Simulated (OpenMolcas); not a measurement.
## Run report: Mn⁴⁺, multiconfigurational calculation

System: Mn⁴⁺, among 2 point charges of −1.5 e at 1.86 Å, linear (D∞h), whose field is part of the energies.
Method: state-averaged CASSCF, active space 3 electrons in the shell 3d, basis ANO-RCC-VDZP, DKH2 scalar Hamiltonian, spin-orbit coupling by RASSI with atomic mean-field integrals (OpenMolcas).

### Summary

```
                                 quantity                      value
                                  outcome                  converged
      energy of the lowest spin-free term        −1156.98031 hartree
    energy of the lowest spin-orbit level        −1156.98310 hartree
largest spread among components of a term                   0.0 cm⁻¹
                                 hardware  1 CPU thread, shared host
                                wall time                       10 s
```

### Remarks

Without dynamic correlation the splittings between terms come out too large, often by 20 to 50 %. Limits: point charges lack covalency, field too small at true ligand charges.

### Input file
```
&GATEWAY
Coord
1

Mn 0.0 0.0 0.0
Basis=ANO-RCC-VDZP
Group=XYZ
NoMove
AngMom=0.0 0.0 0.0
AMFI
XField
1 Angstrom 0
0.000000 0.000000 1.860000 -1.500000
&SEWARD
&RASSCF
FileOrb=start.orb
Symmetry=1
Spin=4
nActEl=3 0 0
Inactive=3 6
Ras2=5 0
CIRoot=10 10 1
SDav=10
CIMx=300
Iter=120 100
PrWF=0.3
OrbListing=Nothing
MaxOrb=0
>>> COPY $Project.JobIph JOB001
&RASSCF
FileOrb=start.orb
Symmetry=1
Spin=2
nActEl=3 0 0
Inactive=3 6
Ras2=5 0
CIRoot=40 40 1
SDav=40
CIMx=300
Iter=120 100
PrWF=0.3
OrbListing=Nothing
MaxOrb=0
>>> COPY $Project.JobIph JOB002
&RASSI
NrOfJobIphs=2 10 40
1 2 3 4 5 6 7 8 9 10
1 2 3 4 5 6 7 8 9 10 11 12 13 14 15 16 17 18 19 20 21 22 23 24 25 26 27
28 29 30 31 32 33 34 35 36 37 38 39 40
IphNames
JOB001
JOB002
EJob
SpinOrbit
DIPRint=1.0
SOCoupling=1000.0
Subsets=2
Property=9
'ANGMOM' 1 'ANGMOM' 2 'ANGMOM' 3 'MLTPL  1' 1 'MLTPL  1' 2 'MLTPL  1' 3
'AMFI' 1 'AMFI' 2 'AMFI' 3
SOProperty=3
'ANGMOM' 1 'ANGMOM' 2 'ANGMOM' 3
```

The file start.orb holds starting orbitals from an earlier step. A driver script formed the levels outside the program, from RASSI's spin-orbit matrix and the active-space energies, averaged over the components of each term or state.

### The program's output (extracts)
```
--- SEWARD ---
Basis set label: MN.ANO-RCC...5S4P2D1F.

      Electronic valence basis set:
      ------------------
      Associated Effective Charge  25.000000 au
      Associated Actual Charge     25.000000 au
      Nuclear Model: Point charge

      Shell  nPrim  nBasis  Cartesian Spherical Contaminant
         s      21       5        X
         p      15       4        X
         d      10       2                 X
         f       6       1                 X
                  Relativistic Douglas-Kroll-Hess integrals:
                    - DKH order of Hamiltonian: 2
                    - DKH order of Properties : 0
                  Atomic mean-field integrals
--- RASSCF ---
Wave function specifications:
      -----------------------------

      Number of closed shell electrons          18
      Number of electrons in active shells       3
      Max number of holes in RAS1 space          0
      Max nr of electrons in RAS3 space          0
      Number of inactive orbitals                9
      Number of active orbitals                  5
      Number of secondary orbitals              20
      Spin quantum number                      1.5
      State symmetry                             1
Orbital specifications:
      -----------------------

      Symmetry species                           1   2
                                                ag  au
      Frozen orbitals                            0   0
      Inactive orbitals                          3   6
      Active orbitals                            5   0
      RAS1 orbitals                              0   0
      RAS2 orbitals                              5   0
      RAS3 orbitals                              0   0
      Secondary orbitals                         7  13
      Deleted orbitals                           0   0
      Number of basis functions                 15  19
      Number of CSFs                            10
      Number of root(s) required                10
      Iter CI   SX   CI       RASSCF       Energy    max ROT     max BLB   max BLB  Level Ln srch  Step   QN
          iter iter root      energy       change     param      element    value   shift minimum  type update
 Nr of preliminary CI iterations:   1
      Total energies have been shifted. Add                -1000.00 au
        1   1    7    0  -156.52883179    0.00E+00  -2.40E-01*   6  12 2 -6.22E-01*  0.00   0.00    SX    NO
        2   1    7    0  -156.92707138   -3.98E-01* -4.11E-02    4  10 2  2.10E-01*  0.00   0.00    SX    NO
        3   1    6    0  -156.93997636   -1.29E-02*  2.61E-02    6  12 2 -4.47E-02*  0.00   0.00    SX    NO
        4   1    6    0  -156.94182806   -1.85E-03*  1.14E-02    4  10 2  2.28E-02*  0.00   0.00    SX    NO
        5   1    6    0  -156.94218437   -3.56E-04*  4.61E-03    6  12 2 -1.00E-02*  0.00   0.68    QN   YES
        6   1    5    0  -156.94228717   -1.03E-04* -3.41E-04    6  12 2 -2.67E-04*  0.00   1.02    QN   YES
        7   1    4    0  -156.94228729   -1.15E-07*  1.51E-04    6   9 1 -1.02E-04*  0.00   0.74    QN   YES
        8   1    4    0  -156.94228731   -2.11E-08*  5.60E-06    4  10 2  4.95E-06   0.00   0.98    QN   YES
        9   1    2    0  -156.94228731   -4.71E-11   2.17E-07    6  12 2 -5.97E-07   0.00   0.94    QN   YES
      Convergence after  9 iterations
       10   1    2    0  -156.94228731    6.82E-13   2.17E-07    6  12 2 -5.18E-08   0.00   0.94    QN   YES
      Natural orbitals and occupation numbers for root  1
      sym 1:   0.817305   0.817305   0.182695   0.182695   1.000000
      Natural orbitals and occupation numbers for root  2
      sym 1:   0.817305   0.182695   0.817305   1.000000   0.182695
      Natural orbitals and occupation numbers for root  3
      sym 1:   0.917208   0.082792   0.082792   1.000000   0.917208
::    RASSCF root number  1 Total energy:  -1156.98030646
::    RASSCF root number  2 Total energy:  -1156.98030646
::    RASSCF root number  3 Total energy:  -1156.97837610
::    RASSCF root number  4 Total energy:  -1156.97341291
::    RASSCF root number  5 Total energy:  -1156.97341291
::    RASSCF root number  6 Total energy:  -1156.95772586
::    RASSCF root number  7 Total energy:  -1156.95772586
::    RASSCF root number  8 Total energy:  -1156.88750327
::    RASSCF root number  9 Total energy:  -1156.88750327
::    RASSCF root number 10 Total energy:  -1156.84659999
--- RASSCF ---
Wave function specifications:
      -----------------------------

      Number of closed shell electrons          18
      Number of electrons in active shells       3
      Max number of holes in RAS1 space          0
      Max nr of electrons in RAS3 space          0
      Number of inactive orbitals                9
      Number of active orbitals                  5
      Number of secondary orbitals              20
      Spin quantum number                      0.5
      State symmetry                             1
Orbital specifications:
      -----------------------

      Symmetry species                           1   2
                                                ag  au
      Frozen orbitals                            0   0
      Inactive orbitals                          3   6
      Active orbitals                            5   0
      RAS1 orbitals                              0   0
      RAS2 orbitals                              5   0
      RAS3 orbitals                              0   0
      Secondary orbitals                         7  13
      Deleted orbitals                           0   0
      Number of basis functions                 15  19
      Number of CSFs                            40
      Number of root(s) required                40
      Iter CI   SX   CI       RASSCF       Energy    max ROT     max BLB   max BLB  Level Ln srch  Step   QN
          iter iter root      energy       change     param      element    value   shift minimum  type update
 Nr of preliminary CI iterations:   1
      Total energies have been shifted. Add                -1000.00 au
        1   1    6    0  -156.80919872    0.00E+00  -1.47E-02    4  11 1 -1.19E-02*  0.00   0.00    SX    NO
        2   1    6    0  -156.80984909   -6.50E-04* -4.63E-03    6  12 2 -1.16E-02*  0.00   0.00    SX    NO
        3   1    6    0  -156.80992370   -7.46E-05* -2.20E-03    6  12 2  4.41E-03*  0.00   0.00    SX    NO
        4   1    5    0  -156.80993811   -1.44E-05* -9.69E-04    6  12 2 -2.01E-03*  0.00   0.00    SX    NO
        5   1    5    0  -156.80994100   -2.89E-06* -2.98E-04    6  12 2  8.93E-04*  0.00   0.69    QN   YES
        6   1    4    0  -156.80994173   -7.26E-07*  5.28E-06    6   9 1 -2.57E-06   0.00   1.00    QN   YES
        7   1    3    0  -156.80994173   -3.30E-11  -1.45E-06    6   9 1  9.97E-07   0.00   0.73    QN   YES
      Convergence after  7 iterations
        8   1    3    0  -156.80994173   -4.09E-12  -1.45E-06    6  12 2  2.42E-08   0.00   0.73    QN   YES
      Natural orbitals and occupation numbers for root  1
      sym 1:   0.813234   0.373532   0.373532   0.626468   0.813234
      Natural orbitals and occupation numbers for root  2
      sym 1:   0.813234   0.373532   0.373532   0.626468   0.813234
      Natural orbitals and occupation numbers for root  3
      sym 1:   0.796247   0.500000   0.407506   0.500000   0.796247
::    RASSCF root number  1 Total energy:  -1156.88822408
::    RASSCF root number  2 Total energy:  -1156.88822408
::    RASSCF root number  3 Total energy:  -1156.88498889
::    RASSCF root number  4 Total energy:  -1156.88498889
::    RASSCF root number  5 Total energy:  -1156.88105122
::    RASSCF root number  6 Total energy:  -1156.88105122
::    RASSCF root number  7 Total energy:  -1156.87874154
::    RASSCF root number  8 Total energy:  -1156.87874154
::    RASSCF root number  9 Total energy:  -1156.87702048
::    RASSCF root number 10 Total energy:  -1156.87702048
::    RASSCF root number 11 Total energy:  -1156.87369724
::    RASSCF root number 12 Total energy:  -1156.86166413
::    RASSCF root number 13 Total energy:  -1156.86166413
::    RASSCF root number 14 Total energy:  -1156.85833358
::    RASSCF root number 15 Total energy:  -1156.85644943
::    RASSCF root number 16 Total energy:  -1156.85644943
::    RASSCF root number 17 Total energy:  -1156.84732749
::    RASSCF root number 18 Total energy:  -1156.84163577
::    RASSCF root number 19 Total energy:  -1156.84163577
::    RASSCF root number 20 Total energy:  -1156.84100129
::    RASSCF root number 21 Total energy:  -1156.84100129
::    RASSCF root number 22 Total energy:  -1156.83416949
::    RASSCF root number 23 Total energy:  -1156.83379537
::    RASSCF root number 24 Total energy:  -1156.83379536
::    RASSCF root number 25 Total energy:  -1156.82596294
::    RASSCF root number 26 Total energy:  -1156.82596294
::    RASSCF root number 27 Total energy:  -1156.82409544
::    RASSCF root number 28 Total energy:  -1156.82409544
::    RASSCF root number 29 Total energy:  -1156.76343695
::    RASSCF root number 30 Total energy:  -1156.76343695
--- RASSI ---
SPIN-FREE ENERGIES:
  (Shifted by EMIN (a.u.) =      -1156.9803064583)

 SF State       Relative EMIN(au)   Rel lowest level(eV)    D:o, cm**(-1)      L_eff

     1             0.0000000000        0.0000000000              0.0000         2.9
     2             0.0000000000        0.0000000000              0.0000         2.9
     3             0.0019303566        0.0525276785            423.6643         3.0
     4             0.0068935529        0.1875831295           1512.9600         3.0
     5             0.0068935529        0.1875831295           1512.9600         3.0
     6             0.0225805984        0.6144493847           4955.8685         3.0
     7             0.0225805984        0.6144493847           4955.8685         3.0
    11             0.0920823780        2.5056891555          20209.7460         4.1
    12             0.0920823780        2.5056891555          20209.7460         4.1
     8             0.0928031839        2.5253032826          20367.9446         1.2
     9             0.0928031839        2.5253032826          20367.9446         1.2
    13             0.0953175643        2.5937230583          20919.7873         4.1
    14             0.0953175643        2.5937230583          20919.7873         4.1
    15             0.0992552364        2.7008725756          21784.0064         4.1
    16             0.0992552364        2.7008725756          21784.0064         4.1
    17             0.1015649145        2.7637221182          22290.9222         5.0
    18             0.1015649145        2.7637221182          22290.9222         5.0
    19             0.1032859798        2.8105546911          22668.6523         3.8
    20             0.1032859798        2.8105546911          22668.6523         3.8
    21             0.1066092160        2.9009845547          23398.0184         3.9
    22             0.1186423275        3.2284221979          26038.9811         2.1
    23             0.1186423275        3.2284221979          26038.9811         2.1
    24             0.1219728755        3.3190510261          26769.9519         1.0
    25             0.1238570287        3.3703214477          27183.4757         5.0
    26             0.1238570287        3.3703214477          27183.4757         5.0
    27             0.1329789654        3.6185419904          29185.5094         2.1
    10             0.1337064636        3.6383382253          29345.1768         1.1
    28             0.1386706877        3.7734216431          30434.6981         3.8
    29             0.1386706877        3.7734216431          30434.6981         3.8
    30             0.1393051723        3.7906868486          30573.9513         4.9
    31             0.1393051723        3.7906868486          30573.9513         4.9
    32             0.1461369644        3.9765893838          32073.3564         4.9
    33             0.1465110933        3.9867699480          32155.4682         4.3
    34             0.1465110933        3.9867699480          32155.4682         4.3
    35             0.1543435171        4.1999010595          33874.4865         2.5
    36             0.1543435171        4.1999010595          33874.4865         2.5
    37             0.1562110172        4.2507183241          34284.3554         3.6
    38             0.1562110172        4.2507183241          34284.3554         3.6
    39             0.2168695043        5.9013198471          47597.3545         3.1
    40             0.2168695043        5.9013198471          47597.3545         3.1
Eigenvalues of complex Hamiltonian:
   -----------------------------------
  (Shifted by EMIN (a.u.) =      -1156.9803064583)

 SO State       Relative EMIN(au)   Rel lowest level(eV)    D:o, cm**(-1)     J-value

     1            -0.0027894561        0.0000000000              0.0000         1.7
     2            -0.0027894561        0.0000000000              0.0000         1.7
     3            -0.0014159872        0.0373739928            301.4416         2.1
     4            -0.0014159872        0.0373739928            301.4416         2.1
     5            -0.0009691125        0.0495340740            399.5193         2.9
     6            -0.0009691125        0.0495340740            399.5193         2.9
     7             0.0004846602        0.0890932447            718.5855         2.6
     8             0.0004846602        0.0890932447            718.5855         2.6
     9             0.0028315824        0.1529562499           1233.6754         3.5
    10             0.0028315824        0.1529562499           1233.6754         3.5
    11             0.0034691498        0.1703053438           1373.6052         3.9
    12             0.0034691498        0.1703053438           1373.6052         3.9
    13             0.0055810653        0.2277734929           1837.1171         3.4
    14             0.0055810653        0.2277734929           1837.1171         3.4
    15             0.0067137603        0.2585956929           2085.7149         3.4
    16             0.0067137603        0.2585956929           2085.7149         3.4
    17             0.0076995353        0.2854199974           2302.0675         3.1
    18             0.0076995353        0.2854199974           2302.0675         3.1
    19             0.0086102444        0.3102016545           2501.9451         2.5
    20             0.0086102444        0.3102016545           2501.9451         2.5
    21             0.0197387554        0.6130238653           4944.3709         1.9
    22             0.0197387554        0.6130238653           4944.3709         1.9
    23             0.0217431333        0.6675657672           5384.2810         2.3
    24             0.0217431333        0.6675657672           5384.2810         2.3
    25             0.0236052368        0.7182361846           5792.9655         2.2
    26             0.0236052368        0.7182361846           5792.9655         2.2
    27             0.0253484578        0.7656716448           6175.5583         1.7
    28             0.0253484578        0.7656716448           6175.5583         1.7
    29             0.0908595389        2.5483189758          20553.5787         1.6
    30             0.0908595389        2.5483189758          20553.5787         1.6
    31             0.0914912226        2.5655079639          20692.2172         1.3
    32             0.0914912226        2.5655079639          20692.2172         1.3
    33             0.0918347445        2.5748556708          20767.6115         1.7
    34             0.0918347445        2.5748556708          20767.6115         1.7
    35             0.0921833102        2.5843406291          20844.1129         1.7
    36             0.0921833102        2.5843406291          20844.1129         1.7
    37             0.0928934877        2.6036655410          20999.9788         1.8
    38             0.0928934877        2.6036655410          20999.9788         1.8
    39             0.0936801890        2.6250727746          21172.6398         1.3
    40             0.0936801890        2.6250727746          21172.6398         1.3
    41             0.0947291517        2.6536165046          21402.8605         2.7
Weights of the five most important spin-orbit-free states for each spin-orbit state.

 SO State  Total energy (au)           Spin-free states, spin, and weights
 -------------------------------------------------------------------------------------------------------
    1        -0.002789       2 1.5  0.3498    1 1.5  0.3498    3 1.5  0.2799    5 1.5  0.0098    4 1.5  0.0098
    2        -0.002789       1 1.5  0.3498    2 1.5  0.3498    3 1.5  0.2799    5 1.5  0.0098    4 1.5  0.0098
    3        -0.001416       1 1.5  0.3545    2 1.5  0.3545    3 1.5  0.2386    4 1.5  0.0258    5 1.5  0.0258
    4        -0.001416       1 1.5  0.3545    2 1.5  0.3545    3 1.5  0.2386    5 1.5  0.0258    4 1.5  0.0258
    5        -0.000969       2 1.5  0.4805    1 1.5  0.4805    5 1.5  0.0192    4 1.5  0.0192    3 1.5  0.0002
    6        -0.000969       2 1.5  0.4805    1 1.5  0.4805    5 1.5  0.0192    4 1.5  0.0192    3 1.5  0.0002
    7         0.000485       1 1.5  0.4703    2 1.5  0.4703    4 1.5  0.0293    5 1.5  0.0293    7 1.5  0.0002
    8         0.000485       2 1.5  0.4703    1 1.5  0.4703    5 1.5  0.0293    4 1.5  0.0293    7 1.5  0.0002
    9         0.002832       3 1.5  0.7459    2 1.5  0.0924    1 1.5  0.0924    4 1.5  0.0341    5 1.5  0.0341
   10         0.002832       3 1.5  0.7459    1 1.5  0.0924    2 1.5  0.0924    4 1.5  0.0341    5 1.5  0.0341
   11         0.003469       3 1.5  0.6635    2 1.5  0.1047    1 1.5  0.1047    4 1.5  0.0632    5 1.5  0.0632
   12         0.003469       3 1.5  0.6635    1 1.5  0.1047    2 1.5  0.1047    4 1.5  0.0632    5 1.5  0.0632
```

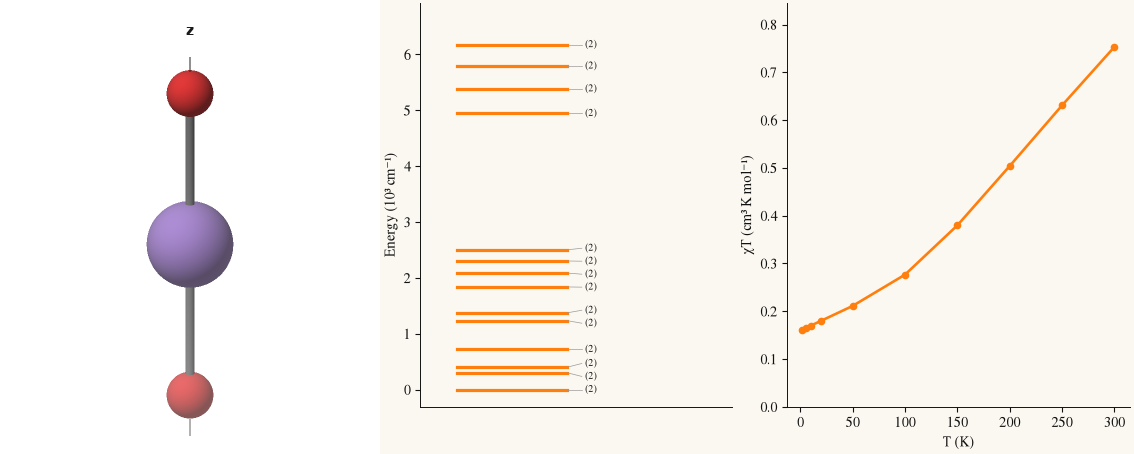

**Figure 1.** Mn⁴⁺ (3d³) among 2 point charges of −1.5 e at 1.86 Å, arranged as: linear (D∞h), with its levels and susceptibility. Labels give the representation in O, Td, D4 or D3 as the site allows (double group for half-integer spin) where it could be assigned and, in brackets, the degeneracy; spin-free states, where drawn, share the zero of the spin-orbit levels. Powder susceptibility by Van Vleck's formula. The ground level is a Kramers doublet, 100 % from states of spin multiplicity 4. Its principal g values are 0.89, 0.89 and 1.87. The next level lies at 301 cm⁻¹. χT is 0.162 cm³ K mol⁻¹ at 2 K and 0.753 at 300 K, an effective moment of 2.45 μB.
